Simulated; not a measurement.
# Bilayer T-ZrS2 in a field along the normal: induced dipole (PBEsol)

A gate puts a field across bilayer T-ZrS2. How large is the induced dipole, and what happens to the gap?

All values are computed: unnamed code, PBEsol, plane waves, no spin–orbit coupling; sawtooth field with a dipole correction, atoms held at their zero-field places, cell area 11.41 Å². The field is the one in the vacuum. Energy changes count from the zero-field run.

| field (V/Å) | dipole (e·Å) | energy change (meV) | gap on the path (eV) |
| --- | --- | --- | --- |
| 0.05 | 0.030 | -0.8 | 0.96 |
| 0.1 | 0.060 | -3.0 | 0.94 |
| 0.2 | 0.120 | -12.0 | 0.89 |
| 0.3 | ? | ? | ? |
| 0.4 | 0.240 | -48.0 | 0.75 |

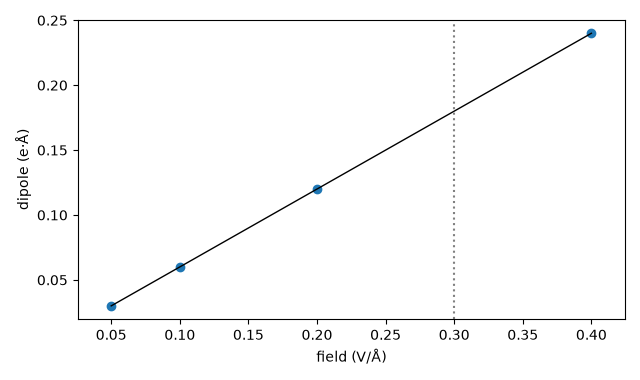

The shown rows (points), the fit (line) and the place of the withheld row (dotted).

**Fit.** A least-squares line through the shown values, as rounded, is dipole = 0.000 + 0.6 × field (V/Å); it misses them by 0.000 e·Å at most. The fit misses the rows by 0.000 e·Å on average, and their plain mean by 0.068 e·Å, so the fit does better. The slope is the electronic polarisability of the cell, α = 0.6 e·Å²/V. It also sets the energy, −αF²/2 for a sheet without a dipole of its own: -48.0 meV at 0.4 V/Å. From the weakest to the strongest field the gap on the path changes by -0.21 eV, since the field shifts the levels of one sheet against the other.

**The withheld row.** The prediction is 0.000 + 0.6 × (0.3) = 0.180 e·Å. The run gave dipole 0.180 e·Å, energy change -27.0 meV, gap on the path 0.82 eV. The miss in dipole is +0.000 e·Å, within the scatter of the fitted rows. The mean of the shown rows would have missed by +0.068 e·Å.

Ions don't move, so the lattice part of the screening is missing; semilocal functionals overestimate polarisabilities somewhat.

Measured cost of this study's runs, whether or not they are used above (ZrS2, 6 atoms, cutoff 420 eV), all on 4 threads of Arm Neoverse V2, shared host:

| run | level | k-mesh | runs | wall time |
| --- | --- | --- | --- | --- |
| relaxation of atoms | PBEsol+D3(BJ) | 6×6×1 | 1 | 2.6 s |
| SCF, states at listed k-points and DOS | PBEsol | 12×12×1 | 1 | 6.5 s |
| SCF and bands | PBEsol | 12×12×1 | 5 | 13 s each |
